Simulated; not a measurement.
# Geometry relaxation, with input and output: LaCo2AsN (part 1 of 3)

- system: LaCo2AsN (Cmcm, 10 atoms in the cell)
- method: DFT PBEsol, scalar-relativistic, plane waves, PAW, spin-polarised

The structure derives from a Materials Project entry. Figures and captions count atoms from 1; the log counts them from 0 in places.

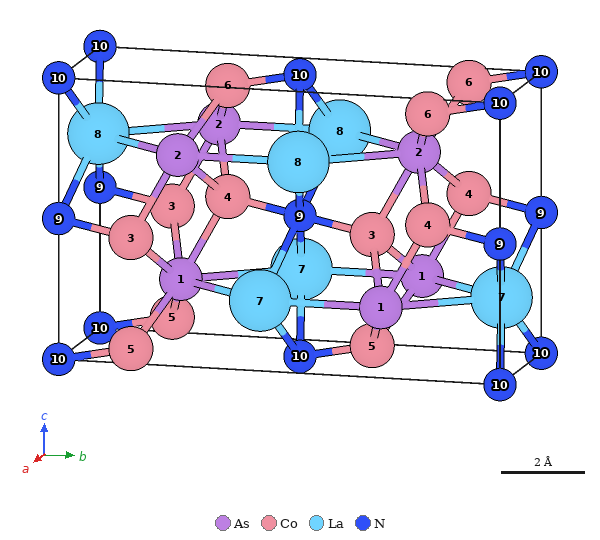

The input geometry (ball-and-stick view of the cell 2 times as large as that of the calculation, set on its symmetry axes, seen slightly off an axis; atoms are numbered from 1 in the order of the input). An atom can appear more than once, as a periodic image.

## The input
```yaml
crystal:
  lattice:
    - [1.8914059, -5.54968935, 0.0]
    - [1.8914059, 5.54968935, 0.0]
    - [0.0, 0.0, 6.98061048]
  atoms:
    - { symbol: As, position: [0.269835, 0.730165, 0.25] }
    - { symbol: As, position: [0.730165, 0.269835, 0.75] }
    - { symbol: Co, position: [0.83632, 0.16368, 0.447331], spin: 0.72 }
    - { symbol: Co, position: [0.16368, 0.83632, 0.552669], spin: 0.72 }
    - { symbol: Co, position: [0.83632, 0.16368, 0.052669], spin: 0.72 }
    - { symbol: Co, position: [0.16368, 0.83632, 0.947331], spin: 0.72 }
    - { symbol: La, position: [0.543305, 0.456695, 0.25] }
    - { symbol: La, position: [0.456695, 0.543305, 0.75] }
    - { symbol: "N", position: [0.0, 0.0, 0.5], spin: 0.18 }
    - { symbol: "N", position: [0.0, 0.0, 0.0], spin: 0.18 }
basis:
  ecutwfc: 420
kpoints:
  mp_grid: { grid: [8, 8, 6] }
hamiltonian:
  xc: pbesol
scf:
  occupations: { method: gaussian, width: 0.05 }
  lower_state_search: "off"
output:
  forces: true
  stress: true
  eigenvalues: true
  populations: true
magnetization:
  spin_polarized: true
relax:
  adjacent_minimum: "off"
  f_tol: 0.005
  max_steps: 80
  cell: { stress_tol: 0.05 }
```

Command:
```bash
dft run input.yaml --threads 8 --pin off --max-ram 14336MiB --backend cpu --events-out ev --progress --plain --runs-dir out
```

## Output
```
La: projections on atomic orbitals take those of the free atom [Kr 4d10] 4f0 5s2 5p6 5d1 6s2, of charge +0.00 (hamiltonian.pseudopotentials.projection_atoms); the dataset's partial waves leave at most 1.9e-5 of an orbital's norm unspanned inside its sphere
Engine: dft, aarch64-unknown-linux-gnu
Pseudopotentials: kind: paw
Pseudopotential: As, paw, valence charge 15, recommended cutoff 420 eV (normal), As.paw
Pseudopotential: Co, paw, valence charge 17, recommended cutoff 420 eV (normal), Co.paw
Pseudopotential: La, paw, valence charge 11, recommended cutoff 420 eV (normal), La.paw
Pseudopotential: N, paw, valence charge 5, recommended cutoff 420 eV (normal), N.paw
Functional definition: PBEsol
  exchange = pbesol_x
  correlation = pbesol_c
Crystal: 10 atoms, lattice volume = 146.547 Å³
Basis set: ecut = 420 eV, 2883 PW (Γ), exchange–correlation on 80×80×96 points (8 copies of the dense FFT grid, shifted against one another)
Bands: 80, of which v1, the nominal top of the filled ones, is band 65 counted from 1 (64 counted from 0)
Symmetry: 8 space group operations
Space group: Cmcm (ITA 63), of the structure as read, at distance tolerance 5.3e-5 Å
Magnetic group: BNS 63.457 (UNI 555), of the structure as read, at distance tolerance 5.3e-5 Å
k-points: 84 of 384
Non-local potential: As, projectors of the file, l = 0: 2, l = 1: 2, l = 2: 3, l = 3: 1
Non-local potential: Co, projectors of the file, l = 0: 3, l = 1: 2, l = 2: 3, l = 3: 1
Non-local potential: La, projectors of the file, l = 0: 3, l = 1: 2, l = 2: 2, l = 3: 3
Non-local potential: N, projectors of the file, l = 0: 2, l = 1: 2, l = 2: 1
PAW form: soft (Blöchl's): semilocal exchange-correlation on the pseudo side does not see the compensation charge
PAW frozen core: As, regenerated for the run's functional, and the local potential with it (the file was generated under x = pbe(κ = 0.804, μ = 0.2195149727645171), c = pbe(β = 0.06672455060314922))
PAW frozen core: Co, regenerated for the run's functional, and the local potential with it (the file was generated under x = pbe(κ = 0.804, μ = 0.2195149727645171), c = pbe(β = 0.06672455060314922))
PAW frozen core: La, regenerated for the run's functional, and the local potential with it (the file was generated under x = pbe(κ = 0.804, μ = 0.2195149727645171), c = pbe(β = 0.06672455060314922))
PAW frozen core: N, regenerated for the run's functional, and the local potential with it (the file was generated under x = pbe(κ = 0.804, μ = 0.2195149727645171), c = pbe(β = 0.06672455060314922))
PAW one-centre angular grid: As, 590 points (default); XC on 64 Gauss nodes
PAW one-centre angular grid: Co, 590 points (default); XC on 64 Gauss nodes
PAW one-centre angular grid: La, 590 points (default); XC on 64 Gauss nodes
PAW one-centre angular grid: N, 110 points (default); XC on 64 Gauss nodes
Initial density: superposition of atomic densities (chi_scale 0.1, normalization cell, long waves kept (reshape's long-wave potential 0.00 eV rms))
Starting moments: Σ|m| = 3.24 μB on 6 of 10 sites
Initial wavefunctions: pseudopotential atomic-orbital guess
Functional: x = pbesol(κ = 0.804, μ = 0.12345679012345678), c = pbesol(β = 0.046)
iter 1 solved again at ethr=2.93e-3 eV; its pass at ethr=3.10e-3 eV (dr2=3.81e0 eV) is discarded
SCF iter   1: F=—  HF=-43086.125307 eV  |F-HF|=—  |Δ(HF+E_count)|=         —  Δρ=3.15e-2 (↑2.45e-2 ↓3.15e-2)  dr2=3.83e0  dr2_m=9.21e-2  M=2.861 μB ∫|m|=3.063 μB  β_m=0.30  ethr=2.93e-3  ⟨swp⟩=1.0  Hψ=66220  notcnv=0
preconditioner: auto → Kerker (q_TF=auto, 2.674 Å⁻¹)  [metal: Δε(μ)=0.003 eV  Ē_g=7.459 eV  σ=0.050 eV  W_gap=0.04  n_scr=52 (ndim 8)  ℏωp=26.4 eV  f_vac=0.000  D(μ)=8.20/eV (n_scr^D=70)]
spin=Collinear: Kerker preconditioning applied to the charge; magnetization (m = ρ↑ − ρ↓) channel mixes plain (no charge-response kernel on spin).
SCF iter   2: F=—  HF=-43085.684965 eV  |F-HF|=—  |Δ(HF+E_count)|=   4.40e-1  Δρ=1.76e-2 (↑1.40e-2 ↓1.76e-2)  dr2=1.46e0  dr2_m=4.64e-2  M=2.794 μB ∫|m|=3.016 μB  β_m=0.30  ethr=2.93e-3  ⟨swp⟩=3.3  Hψ=21181  notcnv=0  defer=109
SCF iter   3: F=—  HF=-43085.520506 eV  |F-HF|=—  |Δ(HF+E_count)|=   1.64e-1  Δρ=1.45e-2 (↑1.01e-2 ↓1.45e-2)  dr2=8.32e-1  dr2_m=3.40e-2  M=2.888 μB ∫|m|=3.131 μB  β_m=1.00  ethr=1.12e-3  ⟨swp⟩=2.6  Hψ=18652  notcnv=0  defer=699
SCF iter   4: F=—  HF=-43085.375331 eV  |F-HF|=—  |Δ(HF+E_count)|=   1.45e-1  Δρ=4.40e-3 (↑4.40e-3 ↓3.40e-3)  dr2=1.02e-1  dr2_m=2.28e-3  M=2.920 μB ∫|m|=3.218 μB  β_m=1.00  ethr=6.40e-4  ⟨swp⟩=3.1  Hψ=20169  notcnv=0  defer=1476
SCF iter   5: F=—  HF=-43085.361755 eV  |F-HF|=—  |Δ(HF+E_count)|=   1.36e-2  Δρ=3.78e-3 (↑3.78e-3 ↓2.80e-3)  dr2=3.73e-2  dr2_m=8.10e-4  M=2.956 μB ∫|m|=3.268 μB  β_m=1.00  ethr=7.83e-5  ⟨swp⟩=2.5  Hψ=23714  notcnv=0  defer=1493
SCF iter   6: F=—  HF=-43085.358880 eV  |F-HF|=—  |Δ(HF+E_count)|=   2.88e-3  Δρ=1.69e-3 (↑8.26e-4 ↓1.69e-3)  dr2=3.67e-3  dr2_m=1.16e-3  M=2.997 μB ∫|m|=3.318 μB  β_m=1.00  ethr=2.87e-5  ⟨swp⟩=2.2  Hψ=19990  notcnv=0  defer=1498
SCF iter   7: F=—  HF=-43085.362166 eV  |F-HF|=—  |Δ(HF+E_count)|=   3.29e-3  Δρ=1.63e-3 (↑5.38e-4 ↓1.63e-3)  dr2=4.62e-3  dr2_m=5.65e-4  M=3.026 μB ∫|m|=3.354 μB  β_m=1.00  ethr=2.83e-6  ⟨swp⟩=2.0  Hψ=22507  notcnv=0  defer=1497
SCF iter   8: F=—  HF=-43085.364497 eV  |F-HF|=—  |Δ(HF+E_count)|=   2.33e-3  Δρ=1.02e-3 (↑3.04e-4 ↓1.02e-3)  dr2=1.91e-3  dr2_m=2.88e-4  M=3.048 μB ∫|m|=3.381 μB  β_m=1.00  ethr=2.83e-6  ⟨swp⟩=1.6  Hψ=14133  notcnv=0  defer=1501
SCF iter   9: F=—  HF=-43085.365890 eV  |F-HF|=—  |Δ(HF+E_count)|=   1.39e-3  Δρ=4.53e-4 (↑2.52e-4 ↓4.53e-4)  dr2=1.42e-4  dr2_m=1.53e-4  M=3.064 μB ∫|m|=3.401 μB  β_m=0.30  ethr=1.47e-6  ⟨swp⟩=2.2  Hψ=19615  notcnv=0  defer=1500
Mixer restart at iter 9: flushing history
spin-set hold released at iteration 9 (site moments contracting): the magnetisation degrees of freedom join the quasi-Newton model from the next iteration; the mixer history was flushed
SCF iter  10: F=—  HF=-43085.367240 eV  |F-HF|=—  |Δ(HF+E_count)|=   1.35e-3  Δρ=5.57e-4 (↑5.57e-4 ↓5.02e-4)  dr2=3.27e-5  dr2_m=3.67e-4  M=3.077 μB ∫|m|=3.417 μB  β_m=0.54  ethr=1.09e-7  ⟨swp⟩=2.2  Hψ=23004  notcnv=0  defer=1500
SCF iter  11: F=—  HF=-43085.369321 eV  |F-HF|=—  |Δ(HF+E_count)|=   2.08e-3  Δρ=1.50e-3 (↑3.07e-4 ↓1.50e-3)  dr2=1.84e-3  dr2_m=1.00e-3  M=3.128 μB ∫|m|=3.478 μB  β_m=0.80  ethr=2.52e-8  ⟨swp⟩=3.0  Hψ=30310  notcnv=0  defer=1500
SCF iter  12: F=—  HF=-43085.370140 eV  |F-HF|=—  |Δ(HF+E_count)|=   8.19e-4  Δρ=1.61e-3 (↑1.61e-3 ↓9.81e-4)  dr2=6.86e-3  dr2_m=1.59e-4  M=3.167 μB ∫|m|=3.529 μB  β_m=0.72  ethr=2.52e-8  ⟨swp⟩=3.1  Hψ=31459  notcnv=0  defer=1500
SCF iter  13: F=—  HF=-43085.369568 eV  |F-HF|=—  |Δ(HF+E_count)|=   5.72e-4  Δρ=4.81e-4 (↑4.81e-4 ↓1.09e-4)  dr2=2.60e-4  dr2_m=7.35e-5  M=3.190 μB ∫|m|=3.555 μB  β_m=0.71  ethr=2.52e-8  ⟨swp⟩=3.0  Hψ=29228  notcnv=0  defer=1500
SCF iter  14: F=—  HF=-43085.369550 eV  |F-HF|=—  |Δ(HF+E_count)|=   1.80e-5  Δρ=1.81e-4 (↑2.56e-5 ↓1.81e-4)  dr2=3.30e-5  dr2_m=1.35e-5  M=3.201 μB ∫|m|=3.569 μB  β_m=0.75  ethr=2.52e-8  ⟨swp⟩=2.4  Hψ=24218  notcnv=0  defer=1500
SCF iter  15: F=—  HF=-43085.369538 eV  |F-HF|=—  |Δ(HF+E_count)|=   1.24e-5  Δρ=5.34e-5 (↑3.16e-5 ↓5.34e-5)  dr2=8.67e-7  dr2_m=2.38e-6  M=3.203 μB ∫|m|=3.573 μB  β_m=0.88  ethr=2.52e-8  ⟨swp⟩=1.8  Hψ=14278  notcnv=0  defer=1500
SCF iter  16: F=—  HF=-43085.369539 eV  |F-HF|=—  |Δ(HF+E_count)|=   1.01e-6  Δρ=3.45e-5 (↑3.45e-5 ↓1.71e-5)  dr2=2.52e-6  dr2_m=1.53e-7  M=3.205 μB ∫|m|=3.574 μB  β_m=0.94  ethr=6.67e-10  ⟨swp⟩=2.5  Hψ=23398  notcnv=0  defer=1500
SCF iter  17: F=—  HF=-43085.369539 eV  |F-HF|=—  |Δ(HF+E_count)|=   5.78e-8  Δρ=1.65e-5 (↑1.65e-5 ↓8.50e-6)  dr2=5.91e-7  dr2_m=2.61e-8  M=3.205 μB ∫|m|=3.575 μB  β_m=0.72  ethr=6.67e-10  ⟨swp⟩=2.0  Hψ=16796  notcnv=0  defer=1500
SCF iter  18: F=-43085.369538 eV  HF=-43085.369538 eV  |F-HF|=5.24e-10  |Δ(HF+E_count)|=   6.73e-8  Δρ=1.73e-6 (↑1.55e-6 ↓1.73e-6)  dr2=1.20e-9  dr2_m=3.42e-9  M=3.206 μB ∫|m|=3.575 μB  ethr=7.69e-11  ⟨swp⟩=12.7  Hψ=69975  notcnv=0
SCF 1 converged in 18 iterations: F = -43085.369538 eV  dr2 = 1.20e-9
  greatest PAW one-centre occupation: 1.001 electrons in one spin orbital (limit 2), on the Co atom at site 3 (counted from 0), in its partial waves of l = 1
relax step   1: F+E_penalty+E_count = -43085.36953849 eV  Δ(F+E_penalty+E_count) = +0.000e0 eV  max|allowed force component| = 2.021e-1 eV/Å  Δτ_max = 0.0000 Å  P = -7.415 GPa  Ω = 146.547 Å³  (18 SCF iters, dr2 threshold 1.00e-7 eV, accepted)
Crystal: 10 atoms, lattice volume = 138.901 Å³
Basis set: ecut = 420 eV, 2703 PW (Γ), exchange–correlation on 80×80×96 points (8 copies of the dense FFT grid, shifted against one another)
Initial density: handed on by an earlier stage of this run
Starting moments: Σ|m| = 3.24 μB on 6 of 10 sites; this step starts from the density that it was given
Initial wavefunctions: those handed on with the density
iter 1 solved again at ethr=1.70e-4 eV; its pass at ethr=3.10e-3 eV (dr2=2.21e-1 eV) is discarded
```

Run time: the PBEsol cell relaxation behind this (10 atoms in its input) took 3 min of wall time on 8 threads of Arm Neoverse V2, with a peak memory of 1.8 GiB. The host was shared, so the time is rough. The program was a development build.
